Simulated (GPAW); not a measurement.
## PbO2 (Fm-3m): the O K absorption edge

Aim: the near-edge shape at the O K edge of PbO2 (Fm-3m), and what the core hole does to it.

Main program and level: GPAW 26.7.0; X-ray absorption from dipole matrix elements to empty bands, plane-wave PAW LDA, without spin-orbit coupling.

### 1. The structure

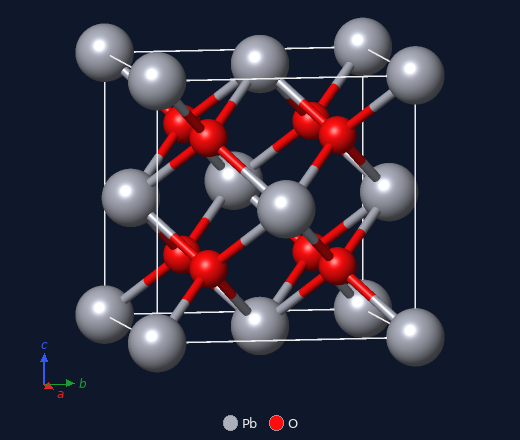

The starting structure, seen slightly off an axis (lead light grey, oxygen red). This picture shows the conventional cell, with its axes. Some periodic images of atoms are drawn too.

### 2. Ground state of the crystal

The ground state comes first: it tells whether the system has a gap, which decides how the excited electron is treated.

scf.py reads:

```python
import numpy as np
from ase import Atoms
from ase.parallel import parprint, paropen
from gpaw import GPAW, PW, FermiDirac, Mixer, MixerDif, setup_paths
from gpaw.test import gen
setup_paths.insert(0, '.')
gen('O', name='nch1s', xcname='LDA', corehole=(1, 0, 0), write_xml=True)
from gpaw.mpi import world
world.barrier()

atoms = Atoms('PbO2',
    cell=[[0, 2.701992, 2.701992],
     [2.701992, 0, 2.701992],
     [2.701992, 2.701992, 0]],
    scaled_positions=[[0, 0, 0],
     [0.75, 0.75, 0.75],
     [0.25, 0.25, 0.25]],
    pbc=True)
atoms.calc = calc = GPAW(legacy_gpaw=True, mode=PW(500), xc='LDA', setups={1: 'nch1s'},
    kpts={'size': (8, 8, 8), 'gamma': True}, occupations=FermiDirac(0.05),
    charge=0, mixer=Mixer(0.1, 5, 50), maxiter=150,
    convergence={'density': 0.0001}, txt='scf.txt')
energy = atoms.get_potential_energy() + calc.get_reference_energy()
ef = calc.get_fermi_level()
out = dict(energy=energy, fermi=ef, forces=atoms.get_forces().tolist())
parprint(f'all-electron energy {energy:.4f} eV, Fermi level {ef:.4f} eV')
ev = np.array([[calc.get_eigenvalues(k, s) for k in range(len(calc.get_ibz_k_points()))] for s in range(calc.get_number_of_spins())])
out['homo'], out['lumo'], out['counts'] = ev[ev < ef].max(), ev[ev > ef].min(), sorted(set((ev < ef).sum((0, 2)).tolist()))
out['filled'] = (ev[:, 0] < ef).sum(1).tolist()
import json
with paropen('out.json', 'w') as f:
    json.dump(out, f)
```

Run with:

```bash
OMP_NUM_THREADS=1 mpirun -n 4 gpaw python scf.py
```

Numbers of over 12 decimals in the logs are rounded to 6 here.

Output:

```text
Input parameters:
  convergence: {density: 0.0001}
  kpts: {gamma: True,
         size: (8, 8, 8)}
  maxiter: 150
  mixer: {backend: pulay,
          beta: 0.1,
          method: separate,
          nmaxold: 5,
          weight: 50}
  mode: {ecut: 500.0,
         name: pw}
  occupations: {fixmagmom: False,
                name: fermi-dirac,
                width: 0.05}
  setups: {1: nch1s}

Initialize ...

[... PAW data sets ...]

Reference energy: -571026.749767  # eV

Spin-paired calculation

[... convergence settings ...]
Symmetries present (total): 24
  [... symmetry matrices ...]

512 k-points: 8 x 8 x 8 Monkhorst-Pack grid + [1/16,1/16,1/16]
29 k-points in the irreducible part of the Brillouin zone
       k-points in crystal coordinates                weights
   0:     0.00000000    0.00000000    0.00000000          1/512
   1:     0.12500000    0.12500000    0.00000000          6/512
   2:     0.12500000    0.12500000    0.12500000          8/512
   3:     0.25000000    0.12500000    0.12500000         12/512
   4:     0.25000000    0.25000000    0.00000000          6/512
   5:     0.25000000    0.25000000    0.12500000         24/512
   6:     0.25000000    0.25000000    0.25000000          8/512
   7:     0.37500000    0.25000000   -0.37500000         24/512
   8:     0.37500000    0.25000000    0.12500000         24/512
   9:     0.37500000    0.25000000    0.25000000         24/512
          ...
  28:     0.50000000    0.50000000    0.50000000          4/512

Wave functions: Plane wave expansion
  Cutoff energy: 500.000 eV
  Number of coefficients (min, max): 965, 1018
  Pulay-stress correction: 0.000000 eV/Ang^3 (de/decut=0.000000)
  Using FFTW library
  Wavefunction extrapolation:
    Improved wavefunction reuse through dual PAW basis

Occupation numbers: Fermi-Dirac:
  width: 0.0500  # eV

Eigensolver
   Davidson(niter=2)

Densities:
  Coarse grid: 20*20*20 grid
  Fine grid: 40*40*40 grid
  Total Charge: 0.000000

Density mixing:
  Method: separate
  Backend: pulay
  Linear mixing parameter: 0.1
  old densities: 5
  Width of damping distribution: 1.1
  Damping of long wavelength oscillations: 50

[... Hamiltonian set-up ...]
Number of atoms: 3
Number of atomic orbitals: 17
Number of bands in calculation: 17
Number of valence electrons: 26
Bands to converge: occupied

... initialized

Initializing position-dependent things.

Density initialized from atomic densities
Creating initial wave functions:
  17 bands from LCAO basis set

                    O

           O

       Pb

Atomic positions and initial magnetic moments

Positions:
   0 Pb     0.000000    0.000000    0.000000    ( 0.0000,  0.0000,  0.0000)
   1 O      4.052988    4.052988    4.052988    ( 0.0000,  0.0000,  0.0000)
   2 O      1.350996    1.350996    1.350996    ( 0.0000,  0.0000,  0.0000)

Unit cell:
           periodic     x           y           z      points  spacing
  1. axis:    yes    0.000000    2.701992    2.701992    20     0.1560
  2. axis:    yes    2.701992    0.000000    2.701992    20     0.1560
  3. axis:    yes    2.701992    2.701992    0.000000    20     0.1560

  Lengths:   3.821194   3.821194   3.821194
  Angles:   60.000000  60.000000  60.000000

Effective grid spacing dv^(1/3) = 0.1702

iter:   1   -20.173390
iter:   2   -18.994589   -0.62  -0.92
iter:   3   -17.993254   -0.51  -1.05
iter:   4   -18.099596   -0.87  -1.44
iter:   5   -17.948929   -2.00  -1.71
iter:   6   -17.946714   -3.79  -2.63
iter:   7   -17.946654c  -4.52  -2.94
iter:   8   -17.946808c  -4.53  -3.18
iter:   9   -17.946690c  -5.41  -3.22
iter:  10   -17.946670c  -5.26  -3.53
iter:  11   -17.946670c  -6.45  -4.06c
iter:  12   -17.946671c  -6.28  -4.17c
iter:  13   -17.946669c  -7.09  -4.23c
iter:  14   -17.946669c  -8.13c -4.95c

Converged after 14 iterations.

Dipole moment: (0.000000, 0.000000, 0.000000) |e|*Ang

Energy contributions relative to reference atoms: (reference = -571026.749767)

Kinetic:        +13.470766
Potential:      -11.089201
External:        +0.000000
XC:             -20.106899
Entropy (-ST):   -0.006798
Local:           -0.217936
SIC:             +0.000000
--------------------------
Free energy:    -17.950068
Extrapolated:   -17.946669

Showing only first 2 kpts
 Kpt  Band  Eigenvalues  Occupancy
  0    11      4.83033    2.00000
  0    12      4.83033    2.00000
  0    13      4.83036    2.00000
  0    14     12.77484    0.00000

  1    11      5.11512    2.00000
  1    12      5.11514    2.00000
  1    13      5.90915    1.85444
  1    14     12.03731    0.00000

Fermi level: 6.03639

No gap
No difference between direct/indirect transitions

Forces in eV/Ang:
  0 Pb   -0.00000   -0.00000    0.00000
  1 O    -0.00000    0.00000   -0.00000
  2 O     0.00000    0.00000    0.00000
Scalar-relativistic atomic LDA calculation for O (Oxygen, Z=8)
Core hole in 1s state (1s occupation: 2.0)
300 radial gridpoints.
|------------------------------------------------|
|------------------------------------------------|
[... the atom generator's iteration count ...]

Energy contributions:
-------------------------
Kinetic:      +74.266897
XC:            -7.772280
Potential:   -141.018865
-------------------------
Total:        -74.524248

state      eigenvalue         ekin         rmax
-----------------------------------------------
1s^2.0 :   -18.772897    28.821965        0.130
2s^2.0 :    -0.872866     3.204810        0.874
2p^4.0 :    -0.337925     2.553337        0.813
-----------------------------------------------
(units: Bohr and Hartree)

Generating PAW setup
Kinetic energy of the core from tauc = 57.689706
Cutoffs:
rc(s)=1.300
rc(p)=1.130
rc(d)=1.170
rc(vbar)=1.300
rc(comp)=1.260
rc(nct)=1.300

Kinetic energy of the core states: 57.643930
Charge: 0.0
Core electrons: 2.0
Valence electrons: 6.0
Pseudo-core charge: 0.000776
Shape function alpha=6.299
Pseudo-electron charge 5.666261
state    eigenvalue         norm
--------------------------------
2s(2) :    -0.872866     1.079797
*s    :     0.127134
2p(4) :    -0.337925     0.876472
*p    :     0.662075
*d    :     0.000000
--------------------------------

Diagonalizing with gridspacing h=0.050

state   all-electron     PAW
-------------------------------
2s:      -0.872866    -0.873954
2p:      -0.337925    -0.341740
*d:                    0.050276
*f:                    0.077289
-------------------------------
all-electron energy -571044.6964 eV, Fermi level 6.0364 eV
```

Wall time 3.9 s (4 MPI ranks of Arm Neoverse V2, shared host); peak memory 0.17 GiB; 15 s of CPU time.

The mesh shows no gap, so the system is treated as a metal and the core electron is put at the Fermi level (neutral cell).

### 3. Spectrum without a core hole, O atom 2

This cheap baseline ignores the attraction of the hole: it shows the absorber's empty states as they are in the ground state. The data set with a hole of occupation 0 only carries the core orbital.

The absorber has 4 Pb at 2.34 Å (tetrahedral, site symmetry -43m).

xas.py reads:

```python
import numpy as np
from ase import Atoms
from ase.parallel import parprint, paropen
from gpaw import GPAW, PW, FermiDirac, Mixer, MixerDif, setup_paths
from gpaw.test import gen
setup_paths.insert(0, '.')
gen('O', name='nch1s', xcname='LDA', corehole=(1, 0, 0), write_xml=True)
from gpaw.mpi import world
world.barrier()

atoms = Atoms('PbO2',
    cell=[[0, 2.701992, 2.701992],
     [2.701992, 0, 2.701992],
     [2.701992, 2.701992, 0]],
    scaled_positions=[[0, 0, 0],
     [0.75, 0.75, 0.75],
     [0.25, 0.25, 0.25]],
    pbc=True)
atoms.calc = calc = GPAW(legacy_gpaw=True, mode=PW(500), xc='LDA', setups={1: 'nch1s'},
    kpts={'size': (11, 11, 11), 'gamma': True}, occupations=FermiDirac(0.1),
    charge=0, mixer=Mixer(0.1, 5, 50), maxiter=150,
    convergence={'density': 0.0001}, txt='scf.txt')
energy = atoms.get_potential_energy() + calc.get_reference_energy()
ef = calc.get_fermi_level()
out = dict(energy=energy, fermi=ef, forces=atoms.get_forces().tolist())
parprint(f'all-electron energy {energy:.4f} eV, Fermi level {ef:.4f} eV')
ev = np.array([[calc.get_eigenvalues(k, s) for k in range(len(calc.get_ibz_k_points()))] for s in range(calc.get_number_of_spins())])
out['homo'], out['lumo'], out['counts'] = ev[ev < ef].max(), ev[ev > ef].min(), sorted(set((ev < ef).sum((0, 2)).tolist()))
out['filled'] = (ev[:, 0] < ef).sum(1).tolist()

from ase.units import Ha
from gpaw.xas import dipole_matrix_elements
nb = int(calc.get_number_of_electrons() / 2) + 27
top = nb
nscf = calc.fixed_density(kpts={'size': (7, 7, 7), 'gamma': True},
    convergence={'eigenstates': 1.0}, txt='nscf.txt')
nscf.diagonalize_full_hamiltonian(nbands=nb)
cell = atoms.cell.array
ops = [cell.T @ U.T @ np.linalg.inv(cell.T) for U in nscf.wfs.kd.symmetry.op_scc]
E = np.arange(-25, 34, 0.1)
fwhm = np.interp(E, [4, 25], [0.9, 3.5])
Y, X, zero, highest = 0, 0, 1e9, 1e9
for spin in range(nscf.get_number_of_spins()):
    wfs = nscf.wfs
    A = dipole_matrix_elements(wfs.setups[1])
    eps = np.zeros((wfs.kd.nibzkpts, nb))
    d = np.zeros((3, A.shape[1], wfs.kd.nibzkpts, nb), complex)
    for kpt in wfs.kpt_u:
        if kpt.s == spin and 1 in kpt.P_ani:
            eps[kpt.k] = kpt.eps_n * Ha
            d[:, :, kpt.k] = (kpt.weight * wfs.nspins / 2) ** 0.5 * np.inner(A, kpt.P_ani[1])
    world.sum(eps)
    world.sum(d)
    T = np.einsum('amkn,bmkn->abkn', d, d.conj()).real
    T = sum(np.einsum('ai,ijkn,bj->abkn', R, T, R) for R in ops) / len(ops)
    empty = eps > ef
    zero, highest = min(zero, eps[empty].min()), min(highest, eps[:, top - 1].min())
    lines = [(eps, T, empty)] if spin == 0 else lines + [(eps, T, empty)]
for eps, T, empty in lines:
    f = np.einsum('aakn->akn', T).reshape(3, -1)
    x = eps.ravel() - zero
    w = np.interp(x, E, fwhm) / 2.35482
    g = np.exp(-0.5 * ((E[:, None] - x) / w) ** 2) / (w * (2 * np.pi) ** 0.5)
    Y = Y + (f * empty.ravel()) @ g.T
    X = X + (f * ~empty.ravel()) @ g.T
out.update(E=E.round(2).tolist(), xas=Y.tolist(), xes=X.tolist(), zero=zero, valid=highest - zero, nk=len(eps), nb=nb)
for i in range(0, len(E), 10):
    parprint(f'{E[i]:7.2f}', *(f'{v:10.3e}' for v in Y[:, i]))
import json
with paropen('out.json', 'w') as f:
    json.dump(out, f)
```

Run with:

```bash
OMP_NUM_THREADS=1 mpirun -n 4 gpaw python xas.py
```

Output:

```text
Input parameters:
  convergence: {density: 0.0001}
  kpts: {gamma: True,
         size: (11, 11, 11)}
  maxiter: 150
  mixer: {backend: pulay,
          beta: 0.1,
          method: separate,
          nmaxold: 5,
          weight: 50}
  mode: {ecut: 500.0,
         name: pw}
  occupations: {fixmagmom: False,
                name: fermi-dirac,
                width: 0.1}
  setups: {1: nch1s}

Initialize ...

[...]
*p    :     0.662075
*d    :     0.000000
--------------------------------

Diagonalizing with gridspacing h=0.050

state   all-electron     PAW
-------------------------------
2s:      -0.872866    -0.873954
2p:      -0.337925    -0.341740
*d:                    0.050276
*f:                    0.077289
-------------------------------
all-electron energy -571044.6966 eV, Fermi level 6.1891 eV
[...]
32.00  7.207e-05  7.207e-05  7.207e-05
  33.00  6.114e-05  6.114e-05  6.114e-05
[key lines of the parts left out:]
Converged after 12 iterations.
Dipole moment: (0.000000, 0.000000, 0.000000) |e|*Ang
Free energy:    -17.955274
Fermi level: 6.18913
```

It took 15 s on 4 MPI ranks; peak memory 0.31 GiB; 59 s of CPU time.

The O K spectrum, O atom 2, no core hole (energy from the lowest empty level; intensity scaled to a mean of 1 over the first 20 eV):

```csv
E (eV),intensity
-2.0,0.00
-0.5,0.06
1.0,1.23
2.5,1.78
4.0,0.00
5.5,0.29
7.0,1.24
8.5,2.23
10.0,1.68
11.5,0.35
13.0,0.25
14.5,0.55
16.0,0.72
17.5,1.10
19.0,1.22
20.5,1.06
22.0,0.89
23.5,0.56
25.0,0.45
26.5,0.45
28.0,0.49
29.5,0.69
31.0,0.87
```

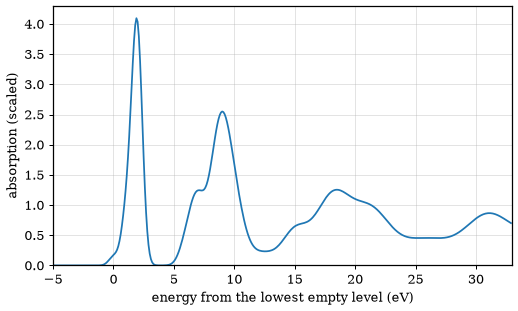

The O K edge, O atom 2, no core hole: main maxima at 1.9, 9.0 and 18.5 eV.

Main maxima below 24 eV (height): 1.9 eV (4.10), 9.0 eV (2.55) and 18.5 eV (1.25). A K edge sees empty p states on the absorber.

The same matrix elements for filled bands give the O K emission of O atom 2 (ground-state approximation; energy from the lowest empty level, largest value 1):

```csv
E (eV),emission
-24.0,0.00
-22.5,0.00
-21.0,0.00
-19.5,0.00
-18.0,0.00
-16.5,0.00
-15.0,0.01
-13.5,0.00
-12.0,0.00
-10.5,0.00
-9.0,0.00
-7.5,0.06
-6.0,0.02
-4.5,0.26
-3.0,0.47
-1.5,0.67
0.0,0.29
1.5,0.00
3.0,0.00
```

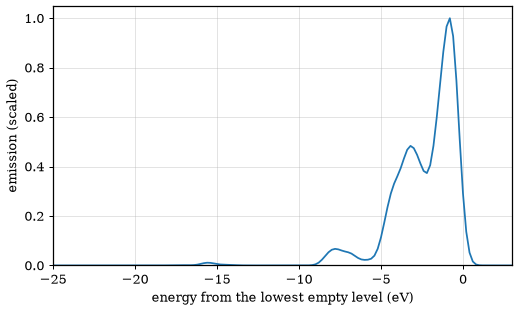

X-ray emission from the filled bands.

Emission maxima: -3.2 eV (0.48) and -0.8 eV (1.00).

### 4. Reference energy of the supercell

The photon energy needs a difference of total energies, so the cell and mesh of the coming hole run are first run without a hole.

Changes to scf.py since step 2:

```diff
@@ -10,12 +10,27 @@
 
-atoms = Atoms('PbO2',
-    cell=[[0, 2.701992, 2.701992],
-     [2.701992, 0, 2.701992],
-     [2.701992, 2.701992, 0]],
+atoms = Atoms('Pb6O12',
+    cell=[[-2.701992, -5.403984, -2.701992],
+     [-2.701992, 2.701992, 5.403984],
+     [-2.701992, 2.701992, -5.403984]],
     scaled_positions=[[0, 0, 0],
-     [0.75, 0.75, 0.75],
-     [0.25, 0.25, 0.25]],
+     [0.33333333, 0.16666667, 0.5],
+     [0.66666667, 0.33333333, 0],
+     [0, 0.5, 0.5],
+     [0.33333333, 0.66666667, 0],
+     [0.66666667, 0.83333333, 0.5],
+     [0, 0.875, 0.625],
+     [0.33333333, 0.04166667, 0.125],
+     [0.66666667, 0.20833333, 0.625],
+     [0, 0.375, 0.125],
+     [0.33333333, 0.54166667, 0.625],
+     [0.66666667, 0.70833333, 0.125],
+     [0.66666667, 0.95833333, 0.875],
+     [0, 0.125, 0.375],
+     [0.33333333, 0.29166667, 0.875],
+     [0.66666667, 0.45833333, 0.375],
+     [0, 0.625, 0.875],
+     [0.33333333, 0.79166667, 0.375]],
     pbc=True)
-atoms.calc = calc = GPAW(legacy_gpaw=True, mode=PW(500), xc='LDA', setups={1: 'nch1s'},
-    kpts={'size': (8, 8, 8), 'gamma': True}, occupations=FermiDirac(0.05),
+atoms.calc = calc = GPAW(legacy_gpaw=True, mode=PW(500), xc='LDA', setups={6: 'nch1s'},
+    kpts={'size': (3, 3, 3), 'gamma': True}, occupations=FermiDirac(0.1),
     charge=0, mixer=Mixer(0.1, 5, 50), maxiter=150,
```

Run with:

```bash
OMP_NUM_THREADS=1 mpirun -n 4 gpaw python scf.py
```

Output:

```text
Input parameters:
  convergence: {density: 0.0001}
  kpts: {gamma: True,
         size: (3, 3, 3)}
  maxiter: 150
  mixer: {backend: pulay,
          beta: 0.1,
          method: separate,
          nmaxold: 5,
          weight: 50}
  mode: {ecut: 500.0,
         name: pw}
  occupations: {fixmagmom: False,
                name: fermi-dirac,
                width: 0.1}
  setups: {6: nch1s}

Initialize ...

[...]
2s(2) :    -0.872866     1.079797
*s    :     0.127134
2p(4) :    -0.337925     0.876472
*p    :     0.662075
*d    :     0.000000
--------------------------------

Diagonalizing with gridspacing h=0.050

state   all-electron     PAW
-------------------------------
2s:      -0.872866    -0.873954
2p:      -0.337925    -0.341740
*d:                    0.050276
*f:                    0.077289
-------------------------------
all-electron energy -3426268.2085 eV, Fermi level 6.2685 eV
[key lines of the parts left out:]
Converged after 13 iterations.
Dipole moment: (0.000000, 0.000000, 0.000000) |e|*Ang
Free energy:   -107.741102
Fermi level: 6.26849
```

Elapsed: 41 s, on 4 MPI ranks; peak memory 0.29 GiB.

Reference energy: -3426268.209 eV with the cores included.

(Part 1 of 2 ends here.)

[Banner, clock and machine lines of the logs are left out without a mark of their own.]

[Logs are printed without paths, hosts, clocks, repeated set-up lines and the standing remarks that a program may print on its own settings, such as how far it seeks lower states.]

[Hosts, paths, dates, database ids (printed as entryN), source tags and the programs' standing remarks are cut or masked in the printed files.]

[Lists of maxima count a maximum above −3 eV only where it reaches 4 % of the highest in the window and stands out from its surroundings by 2 % of it (1.5 % where it reaches 55 %); shoulders and weaker maxima are passed over, and of the rest the first, up to two pre-edge ones and the few strongest are named.]
